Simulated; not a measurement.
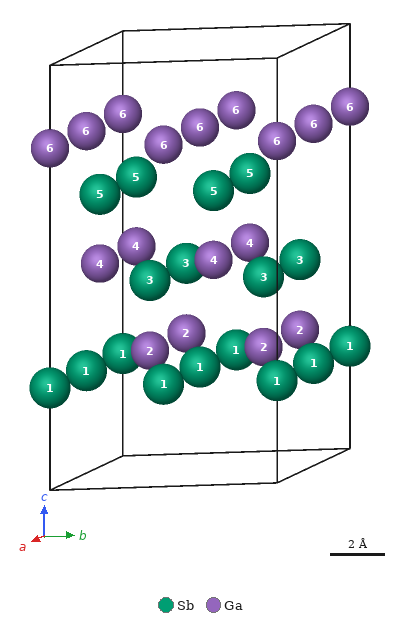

**Figure 1.** The structure as given in the input (spheres-only view of the 2 × 2 repeat of the cell, with the vacuum cut short, seen slightly off an axis; atoms are numbered from 1 in the order of the input). An atom can appear more than once, as a periodic image.

## Single-point calculation, with input and output: GaSb

GaSb (slab, 6 atoms in the cell), computed with DFT PBE+D3(BJ), scalar-relativistic, plane waves, PAW, no spin polarisation.

The structure derives from an entry of the Crystallography Open Database. It belongs to a series of runs on one base structure; here: the slab alone at its places under the adsorbate. Figures and captions count atoms from 1; the log counts them from 0 in places.

**The input**
```yaml
crystal:
  lattice:
    - [4.32607929, 0.0, 0.0]
    - [-2.16303964, 3.74649456, 0.0]
    - [0.0, 0.0, 28.0875152663]
  atoms:
    - { symbol: Sb, position: [0.0, 0.0, 0.3560300691] }
    - { symbol: Ga, position: [0.3333333331, 0.666666667, 0.3874695625] }
    - { symbol: Sb, position: [0.3333333331, 0.666666667, 0.4817880428] }
    - { symbol: Ga, position: [0.6666666661, 0.3333333331, 0.5139352093] }
    - { symbol: Sb, position: [0.6666666661, 0.3333333331, 0.6070871717] }
    - { symbol: Ga, position: [0.0, 0.0, 0.6783142791] }
basis:
  ecutwfc: 420.0
  fft_grid_basis: typed
kpoints:
  mp_grid: { grid: [9, 9, 1] }
hamiltonian:
  xc: pbe
  dispersion: d3bj
  pseudopotentials: { kind: paw }
scf:
  occupations: { method: gaussian, width: 0.05 }
output:
  forces: true
  eigenvalues: true
  write_density: true
  volumetric_format: npy
efield:
  axis: 3
  dipole_correction: true
  ramp_width: 0.04
```

Run on 4 threads of Arm Neoverse V1, 24 GiB of memory available, shared host.

Launched with:
```bash
dft run input.yaml --threads 4 --pin off --max-ram 8847MiB --backend cpu --events-out ev --progress --plain --runs-dir out
```

**What the program printed**
```
Engine: dft, aarch64-unknown-linux-gnu
Pseudopotentials: kind: paw
Pseudopotential: Sb, paw, valence charge 15, recommended cutoff 420 eV (normal), Sb.paw
Pseudopotential: Ga, paw, valence charge 13, recommended cutoff 420 eV (normal), Ga.paw
Functional definition: PBE
  parameter kappa = 0.804
  parameter beta = 0.06672455060314922
  exchange = pbe_x(kappa = kappa, mu = beta*pi^2/3)
  correlation = pbe_c(beta = beta)
Crystal: 6 atoms, lattice volume = 455.232 Å³
Basis set: ecut = 420 eV, 8955 PW (Γ), exchange–correlation on 60×60×384 points (8 copies of the dense FFT grid, shifted against one another)
Bands: 51, of which v1, the nominal top of the filled ones, is band 42 counted from 1 (41 counted from 0)
Symmetry: 6 space group operations
Space group: P3m1 (ITA 156), of the structure as read, at distance tolerance 7.7e-5 Å
k-points: 12 of 81 (time reversal used)
Non-local potential: Sb, projectors of the file, l = 0: 2, l = 1: 2, l = 2: 2, l = 3: 2
Non-local potential: Ga, projectors of the file, l = 0: 2, l = 1: 2, l = 2: 3, l = 3: 1
PAW form: soft (Blöchl's): semilocal exchange-correlation on the pseudo side does not see the compensation charge
PAW one-centre angular grid: Sb, 590 points (default); XC on 64 Gauss nodes
PAW one-centre angular grid: Ga, 590 points (default); XC on 64 Gauss nodes
Initial density: superposition of atomic densities (neutral atoms: chi_scale 0, normalization atom), corrected by the library's trained network
Initial wavefunctions: pseudopotential atomic-orbital guess
Functional: x = pbe(κ = 0.804, μ = 0.2195149727645171), c = pbe(β = 0.06672455060314922)
SCF iter   1: F=—  HF=-30802.874326 eV  |F-HF|=—  |Δ(HF+E_count)|=         —  Δρ=4.31e-3  dr2=4.05e0  ethr=1.77e-3  p=0.044 e·Å  D=1.77e-2 V/Å  ΔV_dip=-0.50 eV  dr2_dipole=1.79e0  V_vac-E_F(+/−)=4.40/4.90 eV  ⟨swp⟩=8.2  Hψ=2489  notcnv=0  defer=13
efield: sawtooth ramp at fractional position 0.9972 (placed from the atoms, in the widest stretch of the axis that holds none; the zero of the levels goes with the place), width 0.0400; the density the first Hamiltonian is built on has a dipole p = 0.044 e·Å; the dipole correction subtracts the counter field D = 1.77e-2 V/Å, which shifts the + side's vacuum level by -0.50 eV against the − side's; the planar-averaged density in the ramp window peaks in size at 7.1e-6 e/Å³
preconditioner: auto → LDOS  [insulator: Δε(μ)=0.081 eV  Ē_g=13.073 eV  σ=0.050 eV  W_gap=0.74  n_scr=84 (ndim 8)  ℏωp=12.8 eV  f_vac=0.559  D(μ)=3.74/eV (n_scr^D=10)  ε∞_Penn≈2.0  β→1.0]
SCF iter   2: F=—  HF=-30802.773373 eV  |F-HF|=—  |Δ(HF+E_count)|=   1.01e-1  Δρ=2.20e-3  dr2=4.46e-1  ethr=1.77e-3  p=0.078 e·Å  D=3.11e-2 V/Å  ΔV_dip=-0.87 eV  dr2_dipole=1.68e-1  V_vac-E_F(+/−)=4.15/5.03 eV  ⟨swp⟩=2.7  Hψ=789  notcnv=1  defer=34
SCF iter   3: F=—  HF=-30802.753129 eV  |F-HF|=—  |Δ(HF+E_count)|=   2.02e-2  Δρ=6.94e-4  dr2=2.05e-2  ethr=5.31e-4  p=0.072 e·Å  D=2.86e-2 V/Å  ΔV_dip=-0.80 eV  dr2_dipole=7.60e-3  V_vac-E_F(+/−)=4.24/5.04 eV  ⟨swp⟩=2.0  Hψ=649  notcnv=0  defer=34
SCF iter   4: F=—  HF=-30802.752439 eV  |F-HF|=—  |Δ(HF+E_count)|=   6.89e-4  Δρ=3.63e-4  dr2=1.48e-3  ethr=2.44e-5  p=0.073 e·Å  D=2.90e-2 V/Å  ΔV_dip=-0.81 eV  dr2_dipole=1.35e-4  V_vac-E_F(+/−)=4.23/5.05 eV  ⟨swp⟩=2.0  Hψ=785  notcnv=0  defer=34
SCF iter   5: F=—  HF=-30802.752157 eV  |F-HF|=—  |Δ(HF+E_count)|=   2.82e-4  Δρ=1.85e-4  dr2=2.81e-4  ethr=1.76e-6  p=0.073 e·Å  D=2.90e-2 V/Å  ΔV_dip=-0.82 eV  dr2_dipole=4.26e-5  V_vac-E_F(+/−)=4.24/5.06 eV  ⟨swp⟩=2.0  Hψ=899  notcnv=0  defer=34
SCF iter   6: F=—  HF=-30802.752131 eV  |F-HF|=—  |Δ(HF+E_count)|=   2.64e-5  Δρ=7.66e-5  dr2=3.73e-5  ethr=3.34e-7  p=0.073 e·Å  D=2.92e-2 V/Å  ΔV_dip=-0.82 eV  dr2_dipole=5.18e-6  V_vac-E_F(+/−)=4.24/5.06 eV  ⟨swp⟩=2.0  Hψ=899  notcnv=0  defer=34
SCF iter   7: F=—  HF=-30802.752271 eV  |F-HF|=—  |Δ(HF+E_count)|=   1.40e-4  Δρ=3.08e-5  dr2=1.40e-5  ethr=4.44e-8  p=0.074 e·Å  D=2.93e-2 V/Å  ΔV_dip=-0.82 eV  dr2_dipole=9.83e-7  V_vac-E_F(+/−)=4.24/5.06 eV  ⟨swp⟩=2.0  Hψ=954  notcnv=0  defer=34
SCF iter   8: F=—  HF=-30802.752272 eV  |F-HF|=—  |Δ(HF+E_count)|=   1.22e-6  Δρ=1.14e-5  dr2=1.60e-6  ethr=1.66e-8  p=0.074 e·Å  D=2.93e-2 V/Å  ΔV_dip=-0.82 eV  dr2_dipole=2.89e-7  V_vac-E_F(+/−)=4.24/5.07 eV  ⟨swp⟩=2.0  Hψ=910  notcnv=0  defer=34
SCF iter   9: F=—  HF=-30802.752273 eV  |F-HF|=—  |Δ(HF+E_count)|=   8.57e-7  Δρ=5.45e-6  dr2=4.90e-7  ethr=1.91e-9  p=0.074 e·Å  D=2.93e-2 V/Å  ΔV_dip=-0.82 eV  dr2_dipole=6.38e-8  V_vac-E_F(+/−)=4.24/5.07 eV  ⟨swp⟩=2.0  Hψ=697  notcnv=0  defer=34
SCF iter  10: F=—  HF=-30802.752273 eV  |F-HF|=—  |Δ(HF+E_count)|=   7.58e-8  Δρ=2.63e-6  dr2=1.45e-7  ethr=5.83e-10  p=0.074 e·Å  D=2.93e-2 V/Å  ΔV_dip=-0.82 eV  dr2_dipole=1.06e-8  V_vac-E_F(+/−)=4.24/5.07 eV  ⟨swp⟩=2.0  Hψ=833  notcnv=0  defer=34
SCF iter  11: F=-30802.752273 eV  HF=-30802.752273 eV  |F-HF|=2.81e-8  |Δ(HF+E_count)|=   1.04e-8  Δρ=1.56e-6  dr2=4.86e-8  ethr=1.19e-10  p=0.074 e·Å  D=2.93e-2 V/Å  ΔV_dip=-0.82 eV  dr2_dipole=8.24e-9  V_vac-E_F(+/−)=4.24/5.07 eV  ⟨swp⟩=13.6  Hψ=2453  notcnv=0
WARN: dispersion: an atom stands within reach of a switch of its C6 between two reference coordination numbers of its element: through that C6 alone, e_disp changes by 0.025 eV or more while the distances to its neighbours run over a stretch of 0.05 Å that contains this geometry (sites counted from 0 in the run's list of atoms or, in a supercell that it derives, in that cell's: here a list of 6) — site 5 (Ga): coordination number 1.455 (about 1.26 to 1.65 with every neighbour 0.05 Å farther or nearer), switch near 1.446 between the references 1.931 (weight 0.52) and 0.960 (weight 0.48), e_disp changing by some 0.03 eV. This is how the published method behaves, and the energy and the forces stay consistent. Where you compare this geometry's total energy with another's, compare their components.e_disp too, and, where the geometries are yours to choose, keep both on one side of the switch, which a site's coordination number tells: a relaxation that ends in reach of it can search the other side under relax.adjacent_minimum: search, except where no move that the cell, the constraints and the symmetry allow carries the atom there
SCF 1 converged in 11 iterations: F = -30802.752273 eV  dr2 = 4.86e-8
  greatest PAW one-centre occupation: 0.996 electrons in one spin orbital (limit 2), on the Sb atom at site 4 (counted from 0), in its partial waves of l = 2
```

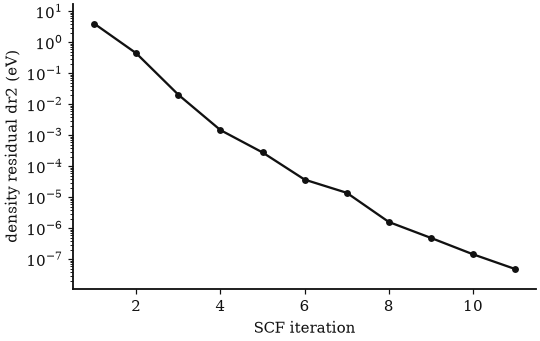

**Figure 2.** Convergence of the self-consistent field: density residual dr2 against the SCF iteration. The residual falls at every step.

```
SCF converged after 11 iterations
Free energy (F): -30802.752273 eV
Harris-Foulkes:  -30802.752273 eV  (|F-HF|=2.81e-8)
Internal energy: -30802.743845 eV  (E = F + TS)
E sigma→0 (E₀):  -30802.748059 eV
Entropy (-TS):   -0.008428 eV (-1.405 meV/atom)
Fermi energy:    -0.111102 eV
Dipole field:    D = 0.029397 V/Å  (p = 0.073957 e·Å, saw-weighted, corrected)
Work function:   Φ+ = 4.2408 eV   Φ− = 5.0665 eV
Levels:          The Fermi level and band energies are counted from a zero that moves with the ramp; work functions are not
--- Per-component energies (eV) ---
  E_band       = -1400.760421
  E_kinetic    = 960.624099
  E_local      = -79951.843479  (includes V_loc(G=0)·N_el)
  E_nonlocal   = 2354.523499
  E_hartree    = 39198.101925
  E_xc         = -618.785659
  E_vxc        = -456.770492  (∫ρ·V_xc dr)
  E_paw        = -19685.010712  (= ΣΔE_a)
  E_vpaw       = -2704.546872  (= ΣTr[D̂ρ^β])
  E_aug_tail   = -0.000340  (compensation charges beyond the density's cutoff)
  E_efield     = 0.001087  (sawtooth field / dipole correction)
  E_vefield    = 1.019881  (∫n·V_field dr)
  E_ewald      = 26941.243281
  E_disp       = -1.597547  (pairwise vdW)
  E_smearing   = -0.008428  (= −TS)
  E_closure    = 0.000000  (closes the sum)
  Σ components = -30802.752273   (vs F -30802.752273, Δ=0.00e0)
--- Forces (eV/Å), atoms counted from 1 ---
  atom   1  Sb     0.00000000     0.00000000    -0.05387272
  atom   2  Ga    -0.00000000    -0.00000000    -0.13456964
  atom   3  Sb     0.00000000     0.00000000     0.17826337
  atom   4  Ga    -0.00000000    -0.00000000    -0.04083280
  atom   5  Sb    -0.00000000    -0.00000000     0.22921408
  atom   6  Ga    -0.00000000     0.00000000    -0.17820495
  max |Σ_I F_I| component: 2.66e-6 eV/Å
--- Band table (eV; the first three rows and the last of 12) ---
  k-point 0: bands = ["-28.7858", "-28.7669", "-28.7669", "-28.7479", "-28.7479", "-28.6712", "-28.6712", "-28.6621", "-28.6533", "-28.6533", "-28.2221", "-28.2221", "-28.1842", "-28.1842", "-28.1803", "-14.8664", "-14.8347", "-14.8347", "-14.7953", "-14.7953", "-14.7174", "-14.7174", "-14.6829", "-14.6829", "-14.6740", "-14.5992", "-14.5492", "-14.5492", "-14.5123", "-14.5123", "-10.9478", "-9.9520", "-9.2166", "-5.6636", "-4.2536", "-2.0391", "-0.6870", "-0.6870", "0.1058", "0.1058", "0.1238", "0.9051", "0.9431", "0.9431", "1.1869", "2.3434", "3.4581", "3.4582", "4.0126", "4.0126", "4.0516"]
  k-point 1: bands = ["-28.7855", "-28.7671", "-28.7668", "-28.7479", "-28.7474", "-28.6712", "-28.6708", "-28.6619", "-28.6534", "-28.6533", "-28.2222", "-28.2216", "-28.1844", "-28.1842", "-28.1800", "-14.8660", "-14.8368", "-14.8332", "-14.7960", "-14.7951", "-14.7177", "-14.7164", "-14.6837", "-14.6830", "-14.6734", "-14.5976", "-14.5518", "-14.5484", "-14.5128", "-14.5114", "-10.8386", "-9.8455", "-9.1367", "-5.6242", "-4.2712", "-2.3306", "-1.5380", "-0.9183", "-0.7841", "-0.0985", "0.0238", "0.3512", "0.8046", "1.6858", "2.0189", "2.5245", "3.2276", "3.5904", "3.7666", "4.0458", "4.2128"]
  k-point 2: bands = ["-28.7848", "-28.7676", "-28.7667", "-28.7480", "-28.7463", "-28.6712", "-28.6697", "-28.6613", "-28.6538", "-28.6534", "-28.2223", "-28.2203", "-28.1848", "-28.1842", "-28.1792", "-14.8660", "-14.8410", "-14.8297", "-14.7977", "-14.7945", "-14.7184", "-14.7138", "-14.6857", "-14.6834", "-14.6720", "-14.5938", "-14.5580", "-14.5467", "-14.5143", "-14.5089", "-10.5228", "-9.5405", "-8.9206", "-5.5841", "-4.4524", "-3.3990", "-2.4619", "-1.3751", "-1.3258", "-0.7119", "-0.5296", "0.0102", "0.4799", "1.8578", "2.0814", "2.3238", "3.1203", "3.7263", "4.1064", "4.5720", "4.7296"]
  k-point 11: bands = ["-28.7830", "-28.7680", "-28.7670", "-28.7459", "-28.7457", "-28.6693", "-28.6690", "-28.6600", "-28.6542", "-28.6542", "-28.2205", "-28.2194", "-28.1850", "-28.1848", "-28.1774", "-14.8689", "-14.8456", "-14.8251", "-14.7980", "-14.7952", "-14.7159", "-14.7123", "-14.6881", "-14.6862", "-14.6686", "-14.5793", "-14.5754", "-14.5469", "-14.5148", "-14.5046", "-9.1477", "-8.6515", "-8.2834", "-6.0870", "-5.9450", "-4.8799", "-3.3836", "-2.9329", "-2.3291", "-1.9494", "-1.4760", "-0.8202", "-0.2894", "1.7116", "1.7587", "3.1262", "3.3547", "3.7565", "4.8643", "5.2956", "5.7989"]
```

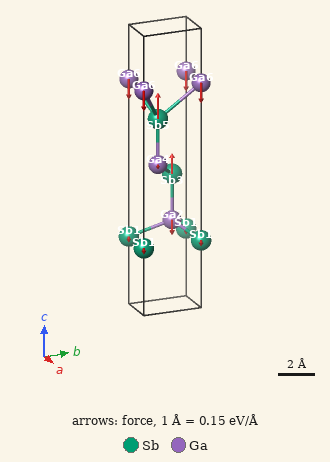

**Figure 3.** Forces on the atoms as red arrows (ball-and-stick view of the cell of the calculation, with the vacuum cut short, seen slightly off an axis; atoms are numbered from 1 in the order of the input). The largest act on Sb5 (0.23 eV/Å); Sb3 (0.18 eV/Å); Ga6 (0.18 eV/Å); Ga2 (0.13 eV/Å). The geometry is not a stationary point of this energy.

**Key numbers**

| quantity | value |
| --- | --- |
| outcome | converged |
| electrons treated | 84 |
| free energy | −30802.7523 eV |
| work function, top face | 4.24 eV |
| work function, bottom face | 5.07 eV |
| Fermi energy | −0.111 eV |
| gap on the k-point mesh | none (metallic) |
| work function (upper face) | 4.24 eV |
| largest force (length of the vector) | 0.229 eV/Å |
| wall time | 7.8 s (CPU time 30 s) |
| peak memory | 0.88 GiB |
